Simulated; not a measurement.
# Be_Al (−1) in a 72-atom cell of AlN (P6_3mc), part 2 of 2

Wanted: the geometry of Be_Al at charge −1 in AlN (P6_3mc), and the states that it brings. We take a cell of 72 host atoms with 1 Al taken out and 1 Be put in.

Plane-wave PAW DFT, r2SCAN; relaxation and single points of a defect supercell at fixed charge in a uniform background.

So far: Starting point; Relaxation, r2SCAN.

### Step 3. Single point on the relaxed structure

Level of this step: plane-wave PAW DFT, r2SCAN; single point of a charged defect supercell on the structure relaxed with r2SCAN; PAW set soft_1.

The relaxed structure is kept and the sampling changed to a 2×2×2 shifted mesh. This run also reports how far each state near the gap is spread.

The sampling is now a 2×2×2 shifted mesh.

Contents of qm1.point/input.yaml:

```yaml
crystal:
  checkpoint: "../qm1.relax.run"
  host: checkpoint
total_charge: -1
basis:
  ecutwfc: 500
  xc_grid: 2
hamiltonian:
  xc: r2scan
  pseudopotentials: { kind: paw, paw: { folder: soft_1 } }
kpoints:
  mp_grid: { grid: [2, 2, 2], shift: [0.5, 0.5, 0.5] }
scf:
  occupations: { method: fermi_dirac, width: 0.01 }
  max_iter: 60
output:
  forces: true
  eigenvalues: true
  charged_corrections:
    epsilon: [4.49, 4.49, 4.72]
    static_epsilon: [8.15, 8.15, 9.65]
    defect_position: [0.444444, 0.555556, 0.499602]
  eigenstates: { localisation: true }
  populations: true
  band_densities: [{ bands: [v1, v1] }, { bands: [c1, c1] }]
  write_density: true
  write_potential: true
  volumetric_format: npy
checkpoint:
  read: "../qm1.relax.run"
  write: "../qm1.point.run"
  compress: false
  write_wavefunctions: false
  write_every: 100000
```

The run is started by

```bash
dft run input.yaml --threads 4 --pin off --max-ram 7536MiB --backend cpu --events-out ev --progress --plain --runs-dir out
```

Numbers of over 12 decimals in the logs are rounded to 6 here.

The log of the run:

```text
[...]
crystal.checkpoint: the structure is that of <dir>, a `relax` run, at its step 6: its result, under r2scan at a charge of -1 e; 72 atoms read, 0 with a starting moment; crystal.structure_sha256 for this input is
[...]
Crystal: 72 atoms, lattice volume = 748.907 Å³
Basis set: ecut = 500 eV, 18913 PW (Γ), exchange–correlation on 144×144×150 points (8 copies of the dense FFT grid, shifted against one another)
Bands: 216, of which v1, the nominal top of the filled ones, is band 144 counted from 1 (143 counted from 0)
Symmetry: 1 space group operations
[...]
k-points: 4 of 8 (time reversal used)
[...]
SCF iter   6: F=-32967.923378 eV  HF=-32967.923378 eV  |F-HF|=1.37e-8  |Δ(HF+E_count)|=   1.67e-7  Δρ=2.76e-6  dr2=3.96e-8  dr2_τ=4.10e-9  ethr=3.47e-11  ⟨swp⟩=8.0  Hψ=5252  notcnv=0
SCF 1 converged in 6 iterations: F = -32967.923378 eV  dr2 = 3.96e-8
[...]
SCF converged after 6 iterations
Free energy (F): -32967.923378 eV
[...]
Internal energy: -32967.923378 eV  (E = F + TS)
E sigma→0 (E₀):  -32967.923378 eV
Fermi energy:    9.575975 eV
[...]
--- Forces (eV/Å), atoms counted from 1 ---
  atom   1  Al     0.02337043    -0.01307429    -0.02618694
  atom   2  Al    -0.02586804     0.02376220    -0.02925428
  [... 8 atoms left out ...]
  atom  11  N      0.02535299    -0.06741621     0.03142546
  [... 1 atom left out ...]
  atom  13  Al     0.01788177    -0.02612453    -0.01869462
  [... 19 atoms left out ...]
  atom  33  Al     0.02212225    -0.01316890    -0.03159007
  atom  34  Be    -0.04452649     0.02314015    -0.01582282
  atom  35  N      0.04504988    -0.03004162     0.03360914
  [... 1 atom left out ...]
  atom  37  Al     0.01572411    -0.01085506    -0.02498746
  [... 2 atoms left out ...]
  atom  40  N     -0.02519731     0.02676404     0.03422152
  atom  41  Al     0.02514168    -0.01656719    -0.02890795
  [... 1 atom left out ...]
  atom  43  N      0.05635835     0.00650675     0.03249674
  [... 1 atom left out ...]
  atom  45  Al     0.03151367    -0.01799250    -0.02343401
  [... 27 atoms left out ...]
  max |Σ_I F_I| component: 4.59e-3 eV/Å
[...]
F Makov-Payne    = n/a  (the rows are of the electrons' constant alone; dft place-levels tells what screens the charge)
[...]
--- Band table (eV) ---
[...]
[... further k-points left out ...]
--- Löwdin populations: 72 sites ---
  site symbol       q [e]
     0     Al      1.8771
     1     Al      1.8906
  [... 8 atoms left out ...]
    10      N      6.1868
  [... 1 atom left out ...]
    12     Al      1.8900
  [... 19 atoms left out ...]
    32     Al      1.8938
    33     Be      0.4196
    34      N      6.1888
  [... 1 atom left out ...]
    36     Al      1.8901
  [... 2 atoms left out ...]
    39      N      6.1984
    40     Al      1.8939
  [... 1 atom left out ...]
    42      N      6.1869
  [... 1 atom left out ...]
    44     Al      1.8900
  [... 27 atoms left out ...]
  spilling = 0.009101 (of n_electrons = 288.000000)
--- Band densities, each state counted as filled ---
  window                                       electrons  max residual (eV)  cut levels
  bands: [v1, v1]                               2.000000             2.4e-9           0
  bands: [c1, c1]                               2.000000             7.2e-5           0
```

Elapsed: 84 s, on 4 threads of Intel Xeon Platinum 8259CL at 2.50GHz (Skylake/Cascade Lake), shared host; peak memory 4 GiB.

Under r2SCAN at a 2×2×2 shifted mesh the largest force component on this structure is 0.07 eV/Å.

From eigenstates.tsv, first k-point; energies on the run's zero. The participation number counts the atoms that a state is spread over, of 72; bands count from 0.

```csv
spin,band,energy (eV),occupation,participation,largest share on,share
both,138,6.316,2.00,38.8,N35,0.06
both,139,6.415,2.00,28.4,N43,0.11
both,140,6.455,2.00,37.7,N35,0.05
both,141,6.561,2.00,30.5,N11,0.09
both,142,6.674,2.00,13.7,N35,0.19
both,143,6.770,2.00,16.2,N40,0.18
both,144,12.737,0.00,67.1,Al57,0.02
both,145,12.754,0.00,65.1,Al70,0.03
both,146,12.912,0.00,68.2,N4,0.02
both,147,12.999,0.00,64.0,Al54,0.03
both,148,13.059,0.00,63.0,Al25,0.02
```

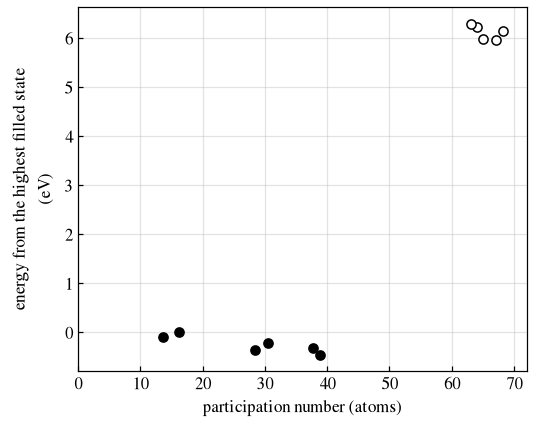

States next to the filling edge at the first k-point: energy against spread. Filled marks are occupied, open marks empty.

Under r2SCAN at the first k-point of a 2×2×2 shifted mesh, the highest filled state is spread over 16 of 72 atoms, and the lowest empty one, 5.97 eV above it, is spread over 67 of 72 atoms.

Valence electrons by atom (Löwdin), nearest atoms first, with the excess over far atoms of the same element, which can also hold differences between inequivalent host sites (the log counts sites from 0):

```csv
atom,distance from the centre (Å),electrons,excess
Be34,0.03,0.420,-
N35,1.83,6.189,0.116
N43,1.83,6.187,0.114
N11,1.84,6.187,0.114
N40,1.85,6.198,0.126
Al45,3.02,1.890,0.015
Al41,3.02,1.894,0.018
Al13,3.02,1.890,0.015
```

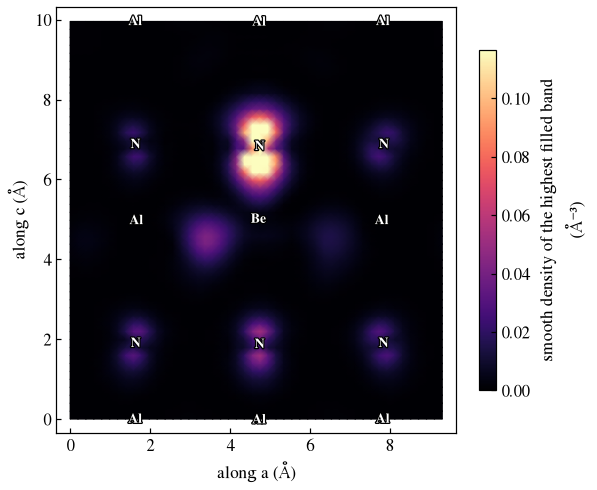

Smooth density of the highest filled band in the ac plane at fractional y = 0.556, through the centre, with atoms of Al and N and Be within 0.45 Å of it.

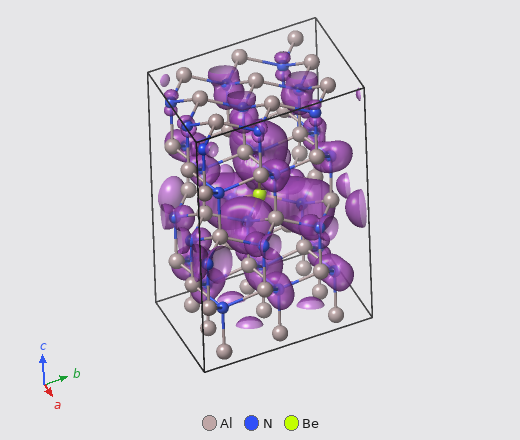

Surface of smooth density of the highest filled band = 0.0071 Å⁻³, which holds about 70 % of the integral of its size.

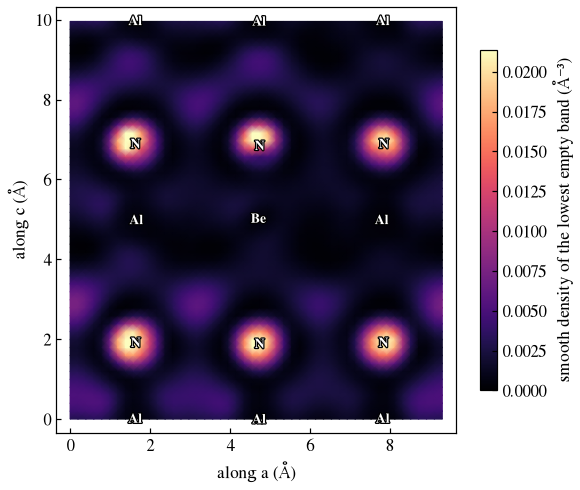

Smooth density of the lowest empty band in the ac plane at fractional y = 0.556, through the centre, with atoms of Al and N and Be within 0.45 Å of it.

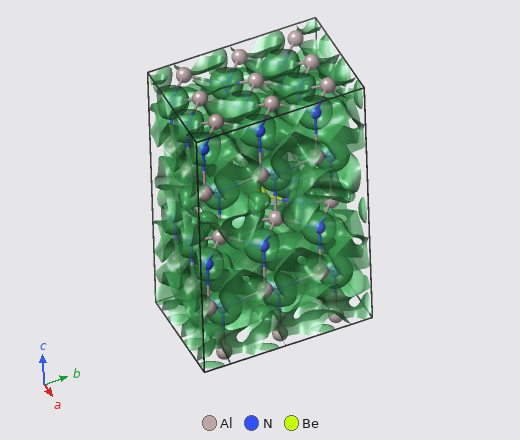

Surface of smooth density of the lowest empty band = 0.0024 Å⁻³, which holds about 70 % of the integral of its size.

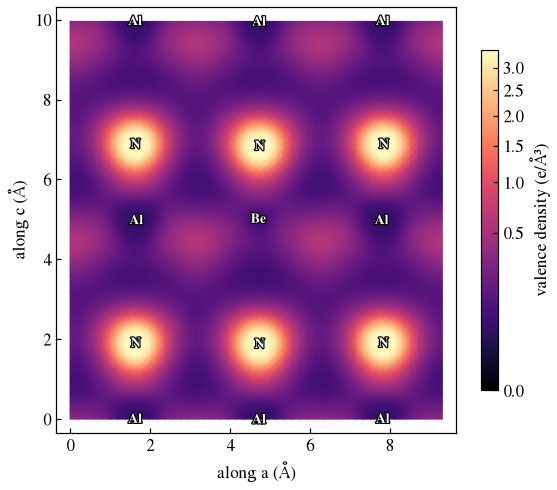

Valence density in the ac plane at fractional y = 0.556, through the centre, with atoms of Al and N and Be within 0.45 Å of it. It is the smooth field of the valence electrons, not physical close to the nuclei. The colour scale is stretched toward low values.

From the caveats of place-levels on the r2SCAN run of this state at a 2×2×2 shifted mesh, each cut to its opening words:

- charge −1: it parts from the run at its places by a charge that spreads by about 2.6 Å along one vector (1.7 Å or more is wide), by its potential at epsilon [4.49, 4.49, [...]

### Step 4. Summary of results

| Quantity | Value |
| --- | --- |
| charge | −1 |
| total moment | none, the run has no spin polarisation |
| energy gained in the first finished relaxation of this state as set up | 2.61 eV, from the randomly displaced start |
| largest displacement from the ideal sites | 0.06 Å |
| neighbours of Be34 | N 1.82, N 1.84, N 1.85, N 1.85, Al 2.99, Al 3.00, Al 3.00, Al 3.04, Al 3.04, Al 3.04 Å |
| move of Be34 off its site | 0.03 Å |
| highest filled state at the first k-point | spread over 16 of 72 atoms |
| lowest empty state at the first k-point | 5.97 eV above it, spread over 67 of 72 atoms |

What this shows: At charge −1 the cell relaxes by 2.61 eV from its start (a figure that depends in part on that start) in its first finished relaxation; after the last one (r2SCAN) atoms stand up to 0.06 Å from the ideal sites; at the first k-point the highest filled state is spread over 16 of 72 atoms and the lowest empty one lies 5.97 eV above it. place-levels (r2SCAN) holds charge −1 at 0 μB, and puts (0/−1) at 0.52 eV above the valence top, with a gap of 4.88 eV. The energy fell by 2.611 eV from the randomly displaced start; against the sites as typed, N35 ends farthest off, by 0.06 Å, once the mean shift is taken out. Against a neutral run at the same places, place-levels reads the difference in charge as wide (2.62 Å where it is widest against the cell, wide from 1.72 Å); the carrier so read can be that of either run. What this leaves open: r2SCAN makes the gap too small and tends to spread out bound carriers.

[Logs are printed without paths, hosts, clocks, repeated set-up lines and the standing remarks that a program may print on its own settings, such as how far it seeks lower states.]

[Hosts, paths, dates, database ids (printed as entryN), source tags and the programs' standing remarks are cut or masked in the printed files.]

[A defect's name tells the site on which it was built; relaxed atoms can leave that site.]

[For some hosts the program warned that the k-mesh of the response run may be too coarse for force constants and the static dielectric constant; such warnings are not shown here.]
